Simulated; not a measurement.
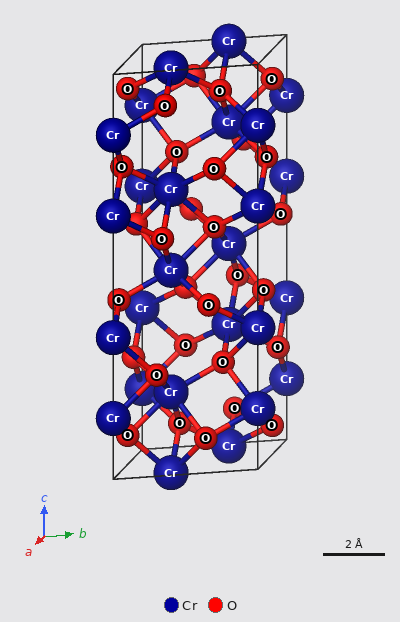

*The structure (ball-and-stick view of the cell 3 times as large as that of the calculation, set on its symmetry axes, seen slightly off an axis). An atom can appear more than once, as a periodic image.*

Near neighbours in the periodic cell (some may lie outside the picture): Cr has 6 O at 2.00 to 2.04 Å; O has 4 Cr at 2.00 to 2.04 Å.

**Cr2O3: single-point calculation (part 1 of 2)**

- system: Cr2O3 (R-3c, 10 atoms in the cell)
- method: DFT PBE+U, scalar-relativistic, plane waves, PAW, Ueff = 3.7 eV on Cr d, spin-polarised

The structure derives from an entry of the Crystallography Open Database. Figures and captions count atoms from 1; the log counts them from 0 in places.

## Input file
```yaml
crystal:
  lattice:
    - [2.5349081266, 1.4635298893, 4.5621738559]
    - [-2.5349081266, 1.4635298893, 4.5621738559]
    - [0.0, -2.9270597785, 4.5621738559]
  atoms:
    - { symbol: Cr, position: [0.3497886005, 0.3497886005, 0.3497886005], spin: 2.79 }
    - { symbol: Cr, position: [0.1502113995, 0.1502113995, 0.1502113995], spin: 2.79 }
    - { symbol: Cr, position: [0.6502113995, 0.6502113995, 0.6502113995], spin: 2.79 }
    - { symbol: Cr, position: [0.8497886005, 0.8497886005, 0.8497886005], spin: 2.79 }
    - { symbol: O, position: [0.550156232, 0.949843768, 0.25] }
    - { symbol: O, position: [0.25, 0.550156232, 0.949843768] }
    - { symbol: O, position: [0.949843768, 0.25, 0.550156232] }
    - { symbol: O, position: [0.449843768, 0.050156232, 0.75] }
    - { symbol: O, position: [0.75, 0.449843768, 0.050156232] }
    - { symbol: O, position: [0.050156232, 0.75, 0.449843768] }
basis:
  ecutwfc: 420
kpoints:
  mp_grid: { grid: [9, 9, 9] }
  band_path: { path: [VBM, CBM], npoints: 2 }
hamiltonian:
  xc: pbe
  hubbard: { sites: [{ species: Cr, l: d, u_eff: 3.7 }] }
scf:
  occupations: { method: gaussian, width: 0.02 }
output:
  forces: true
  stress: true
  eigenvalues: true
  populations: true
magnetization:
  spin_polarized: true
```

Run on 4 threads of Arm Neoverse N1, 98 GiB of memory available, shared host.

Launch command:
```bash
dft run input.yaml --threads 4 --pin off --max-ram 10240MiB --backend cpu --events-out ev --progress --plain --runs-dir out
```

## Output
```
Cr: projections on atomic orbitals take those of the free atom [Ne] 3s2 3p6 3d5 4s1, of charge +0.00 (hamiltonian.pseudopotentials.projection_atoms); the dataset's partial waves leave at most 7.0e-7 of an orbital's norm unspanned inside its sphere
O: projections on atomic orbitals take those of the free atom [He] 2s2 2p4, of charge +0.00 (hamiltonian.pseudopotentials.projection_atoms); the dataset's partial waves leave at most 1.9e-8 of an orbital's norm unspanned inside its sphere
Engine: dft, aarch64-unknown-linux-gnu
Pseudopotentials: kind: paw
Pseudopotential: Cr, paw, valence charge 14, recommended cutoff 420 eV (normal), Cr.paw
Pseudopotential: O, paw, valence charge 6, recommended cutoff 420 eV (normal), O.paw
Functional definition: PBE
  parameter kappa = 0.804
  parameter beta = 0.06672455060314922
  exchange = pbe_x(kappa = kappa, mu = beta*pi^2/3)
  correlation = pbe_c(beta = beta)
Crystal: 10 atoms, lattice volume = 101.552 Å³
Basis set: ecut = 420 eV, 1971 PW (Γ), exchange–correlation on 80×80×80 points (8 copies of the dense FFT grid, shifted against one another)
Bands: 62, of which v1, the nominal top of the filled ones, is band 46 counted from 1 (45 counted from 0)
Symmetry: 12 space group operations
Space group: R-3c (ITA 167), of the structure as read, at distance tolerance 4.7e-5 Å
Magnetic group: BNS 167.103 (UNI 1333), of the structure as read, at distance tolerance 4.7e-5 Å
k-points: 85 of 729
Non-local potential: Cr, projectors of the file, l = 0: 3, l = 1: 2, l = 2: 3, l = 3: 1
Non-local potential: O, projectors of the file, l = 0: 2, l = 1: 2, l = 2: 1
PAW form: soft (Blöchl's): semilocal exchange-correlation on the pseudo side does not see the compensation charge
PAW one-centre angular grid: Cr, 590 points (default); XC on 64 Gauss nodes
PAW one-centre angular grid: O, 110 points (default); XC on 64 Gauss nodes
Initial density: superposition of atomic densities (chi_scale 0.1, normalization cell, long waves kept (reshape's long-wave potential 0.00 eV rms))
Starting moments: Σ|m| = 11.16 μB on 4 of 10 sites
Initial wavefunctions: pseudopotential atomic-orbital guess
Functional: x = pbe(κ = 0.804, μ = 0.2195149727645171), c = pbe(β = 0.06672455060314922)
iter 1 solved again at ethr=1.74e-3 eV; its pass at ethr=3.10e-3 eV (dr2=1.60e0 eV) is discarded
SCF iter   1: F=—  HF=-16905.710777 eV  |F-HF|=—  |Δ(HF+E_count)|=         —  Δρ=4.46e-2 (↑4.46e-2 ↓4.38e-2)  dr2=1.60e0  dr2_m=1.18e0  M=12.000 μB ∫|m|=13.629 μB  β_m=1.00  ethr=1.74e-3  ⟨swp⟩=1.2  Hψ=44752  notcnv=0
preconditioner: auto → Resta (q_TF=auto, 2.684 Å⁻¹)  ε∞=8.2  [insulator: Δε(μ)=0.468 eV  Ē_g=10.607 eV  σ=0.020 eV  W_gap=1.00  n_scr=26 (ndim 8)  ℏωp=28.5 eV  f_vac=0.000  D(μ)=0.00/eV (n_scr^D=0)  ε∞_Penn≈8.2]
spin=Collinear: Resta preconditioning applied to the charge; magnetization (m = ρ↑ − ρ↓) channel mixes plain (no charge-response kernel on spin).
SCF iter   2: F=—  HF=-16908.721256 eV  |F-HF|=—  |Δ(HF+E_count)|=    3.01e0  Δρ=2.33e-2 (↑2.33e-2 ↓1.98e-2)  dr2=9.69e-1  dr2_m=2.69e-2  M=12.000 μB ∫|m|=13.890 μB  β_m=1.00  ethr=1.74e-3  ⟨swp⟩=2.1  Hψ=19348  notcnv=0
SCF iter   3: F=—  HF=-16910.324701 eV  |F-HF|=—  |Δ(HF+E_count)|=    1.60e0  Δρ=1.58e-2 (↑1.58e-2 ↓1.23e-2)  dr2=5.72e-1  dr2_m=6.52e-3  M=12.000 μB ∫|m|=14.025 μB  β_m=1.00  ethr=1.05e-3  ⟨swp⟩=2.2  Hψ=19178  notcnv=0  defer=156
SCF iter   4: F=—  HF=-16910.940032 eV  |F-HF|=—  |Δ(HF+E_count)|=   6.15e-1  Δρ=7.26e-3 (↑5.76e-3 ↓7.26e-3)  dr2=6.42e-2  dr2_m=6.30e-3  M=12.000 μB ∫|m|=13.805 μB  β_m=0.30  ethr=6.22e-4  ⟨swp⟩=2.0  Hψ=12963  notcnv=0  defer=179
SCF iter   5: F=—  HF=-16911.365974 eV  |F-HF|=—  |Δ(HF+E_count)|=   4.26e-1  Δρ=7.49e-3 (↑7.49e-3 ↓1.90e-3)  dr2=5.22e-2  dr2_m=1.56e-2  M=12.000 μB ∫|m|=13.629 μB  β_m=0.30  ethr=6.97e-5  ⟨swp⟩=2.0  Hψ=17536  notcnv=0  defer=227
SCF iter   6: F=—  HF=-16911.613074 eV  |F-HF|=—  |Δ(HF+E_count)|=   2.47e-1  Δρ=7.20e-3 (↑7.20e-3 ↓1.64e-3)  dr2=4.36e-2  dr2_m=1.54e-2  M=12.000 μB ∫|m|=13.524 μB  β_m=0.30  ethr=5.68e-5  ⟨swp⟩=2.0  Hψ=13810  notcnv=0  defer=344
SCF iter   7: F=—  HF=-16911.744382 eV  |F-HF|=—  |Δ(HF+E_count)|=   1.31e-1  Δρ=3.61e-3 (↑2.89e-3 ↓3.61e-3)  dr2=8.31e-4  dr2_m=9.57e-3  M=12.000 μB ∫|m|=13.469 μB  β_m=0.30  ethr=4.74e-5  ⟨swp⟩=2.1  Hψ=17186  notcnv=0  defer=353
SCF iter   8: F=—  HF=-16911.817453 eV  |F-HF|=—  |Δ(HF+E_count)|=   7.31e-2  Δρ=3.90e-3 (↑3.90e-3 ↓2.77e-3)  dr2=1.68e-3  dr2_m=1.03e-2  M=12.000 μB ∫|m|=13.384 μB  β_m=0.30  ethr=9.03e-7  ⟨swp⟩=2.1  Hψ=18796  notcnv=0  defer=653
SCF iter   9: F=—  HF=-16911.860178 eV  |F-HF|=—  |Δ(HF+E_count)|=   4.27e-2  Δρ=3.93e-3 (↑3.93e-3 ↓2.37e-3)  dr2=2.45e-3  dr2_m=9.20e-3  M=12.000 μB ∫|m|=13.316 μB  β_m=0.30  ethr=9.03e-7  ⟨swp⟩=2.6  Hψ=19373  notcnv=0  defer=653
SCF iter  10: F=—  HF=-16911.885573 eV  |F-HF|=—  |Δ(HF+E_count)|=   2.54e-2  Δρ=3.95e-3 (↑3.95e-3 ↓1.92e-3)  dr2=4.32e-3  dr2_m=8.00e-3  M=12.000 μB ∫|m|=13.256 μB  β_m=0.30  ethr=9.03e-7  ⟨swp⟩=2.4  Hψ=17266  notcnv=0  defer=680
SCF iter  11: F=—  HF=-16911.900777 eV  |F-HF|=—  |Δ(HF+E_count)|=   1.52e-2  Δρ=3.71e-3 (↑3.71e-3 ↓1.59e-3)  dr2=4.84e-3  dr2_m=6.50e-3  M=12.000 μB ∫|m|=13.206 μB  β_m=0.30  ethr=9.03e-7  ⟨swp⟩=2.3  Hψ=16133  notcnv=0  defer=681
SCF iter  12: F=—  HF=-16911.910064 eV  |F-HF|=—  |Δ(HF+E_count)|=   9.29e-3  Δρ=3.48e-3 (↑3.48e-3 ↓1.24e-3)  dr2=5.40e-3  dr2_m=5.15e-3  M=12.000 μB ∫|m|=13.163 μB  β_m=0.30  ethr=9.03e-7  ⟨swp⟩=2.0  Hψ=14237  notcnv=0  defer=681
SCF iter  13: F=—  HF=-16911.916404 eV  |F-HF|=—  |Δ(HF+E_count)|=   6.34e-3  Δρ=3.56e-3 (↑3.56e-3 ↓7.50e-4)  dr2=8.74e-3  dr2_m=4.21e-3  M=12.000 μB ∫|m|=13.124 μB  β_m=0.30  ethr=9.03e-7  ⟨swp⟩=1.5  Hψ=10736  notcnv=0  defer=681
SCF iter  14: F=—  HF=-16911.920010 eV  |F-HF|=—  |Δ(HF+E_count)|=   3.61e-3  Δρ=3.31e-3 (↑3.31e-3 ↓4.70e-4)  dr2=8.91e-3  dr2_m=3.20e-3  M=12.000 μB ∫|m|=13.093 μB  β_m=0.30  ethr=9.03e-7  ⟨swp⟩=1.5  Hψ=11074  notcnv=0  defer=679
SCF iter  15: F=—  HF=-16911.927336 eV  |F-HF|=—  |Δ(HF+E_count)|=   7.33e-3  Δρ=4.77e-3 (↑4.77e-3 ↓1.03e-3)  dr2=3.44e-2  dr2_m=3.31e-3  M=12.000 μB ∫|m|=13.053 μB  β_m=0.30  ethr=9.03e-7  ⟨swp⟩=2.1  Hψ=19217  notcnv=0  defer=685
Mixer restart at iter 15: flushing history
spin-set hold released at iteration 15 (site moments contracting): the magnetisation degrees of freedom join the quasi-Newton model from the next iteration; the mixer history was flushed
SCF iter  16: F=—  HF=-16911.922814 eV  |F-HF|=—  |Δ(HF+E_count)|=   4.52e-3  Δρ=1.90e-3 (↑1.90e-3 ↓8.50e-4)  dr2=2.96e-3  dr2_m=1.39e-3  M=12.000 μB ∫|m|=13.048 μB  β_m=0.37  ethr=9.03e-7  ⟨swp⟩=2.8  Hψ=20563  notcnv=0  defer=684
SCF iter  17: F=—  HF=-16911.923388 eV  |F-HF|=—  |Δ(HF+E_count)|=   5.74e-4  Δρ=1.02e-3 (↑1.02e-3 ↓8.78e-4)  dr2=4.96e-4  dr2_m=6.95e-4  M=12.000 μB ∫|m|=13.025 μB  β_m=0.69  ethr=9.03e-7  ⟨swp⟩=2.0  Hψ=14288  notcnv=0  defer=684
SCF iter  18: F=—  HF=-16911.924297 eV  |F-HF|=—  |Δ(HF+E_count)|=   9.09e-4  Δρ=2.34e-4 (↑1.45e-4 ↓2.34e-4)  dr2=2.76e-5  dr2_m=2.70e-5  M=12.000 μB ∫|m|=12.969 μB  β_m=0.84  ethr=5.39e-7  ⟨swp⟩=3.0  Hψ=21223  notcnv=0  defer=684
SCF iter  19: F=—  HF=-16911.924319 eV  |F-HF|=—  |Δ(HF+E_count)|=   2.18e-5  Δρ=6.67e-5 (↑6.67e-5 ↓2.09e-5)  dr2=3.11e-6  dr2_m=1.02e-6  M=12.000 μB ∫|m|=12.959 μB  β_m=0.86  ethr=3.00e-8  ⟨swp⟩=2.1  Hψ=15420  notcnv=0  defer=762
SCF iter  20: F=—  HF=-16911.924319 eV  |F-HF|=—  |Δ(HF+E_count)|=   2.49e-7  Δρ=1.58e-5 (↑1.58e-5 ↓1.32e-5)  dr2=5.22e-7  dr2_m=9.04e-9  M=12.000 μB ∫|m|=12.958 μB  β_m=0.85  ethr=3.38e-9  ⟨swp⟩=2.0  Hψ=16693  notcnv=0  defer=762
iter 21 met the thresholds in force, and the SCF goes on: an eigenvalue changes by 0.53 meV, over its tolerance of 0.50 meV (output.eigenvalues, Limitations)
SCF iter  21: F=-16911.924319 eV  HF=-16911.924319 eV  |F-HF|=4.06e-9  |Δ(HF+E_count)|=   2.89e-8  Δρ=6.46e-6 (↑6.46e-6 ↓3.19e-6)  dr2=5.66e-8  dr2_m=4.89e-9  M=12.000 μB ∫|m|=12.958 μB  β_m=0.93  ethr=1.09e-10  ⟨swp⟩=8.0  Hψ=40503  notcnv=0
iter 22 met the thresholds in force, and the SCF goes on: an eigenvalue changes by 0.09 meV, over its tolerance of 0.06 meV (output.eigenvalues, Limitations)
SCF iter  22: F=-16911.924319 eV  HF=-16911.924319 eV  |F-HF|=2.10e-9  |Δ(HF+E_count)|=   4.00e-8  Δρ=2.79e-6 (↑2.79e-6 ↓9.05e-7)  dr2=1.00e-8  dr2_m=1.07e-9  M=12.000 μB ∫|m|=12.958 μB  β_m=1.00  ethr=6.16e-11  ⟨swp⟩=2.0  Hψ=32103  notcnv=0
Mixer restart at iter 22: flushing history
SCF iter  23: F=-16911.924319 eV  HF=-16911.924319 eV  |F-HF|=8.63e-8  |Δ(HF+E_count)|=   2.34e-8  Δρ=5.92e-6 (↑5.92e-6 ↓4.13e-6)  dr2=9.12e-8  dr2_m=1.28e-9  M=12.000 μB ∫|m|=12.958 μB  ethr=1.09e-11  ⟨swp⟩=1.7  Hψ=30294  notcnv=0
SCF 1 converged in 23 iterations: F = -16911.924319 eV  dr2 = 9.12e-8
  greatest PAW one-centre occupation: 1.000 electrons in one spin orbital (limit 2), on the Cr atom at site 3 (counted from 0), in its partial waves of l = 0
```

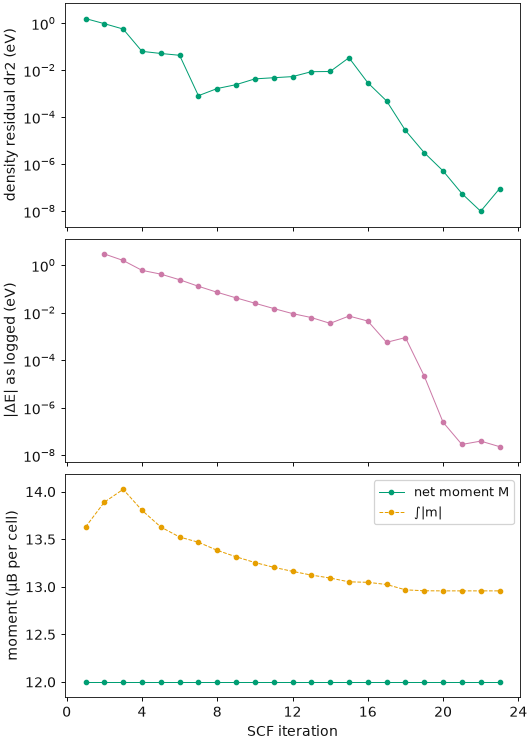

*Convergence of the self-consistent field: density residual dr2, size of the energy change and magnetic moment against the SCF iteration.*

The residual falls unevenly and jumps up by a factor of two or more 3 times on the way down. The net moment stays at 12.0 μB per cell.
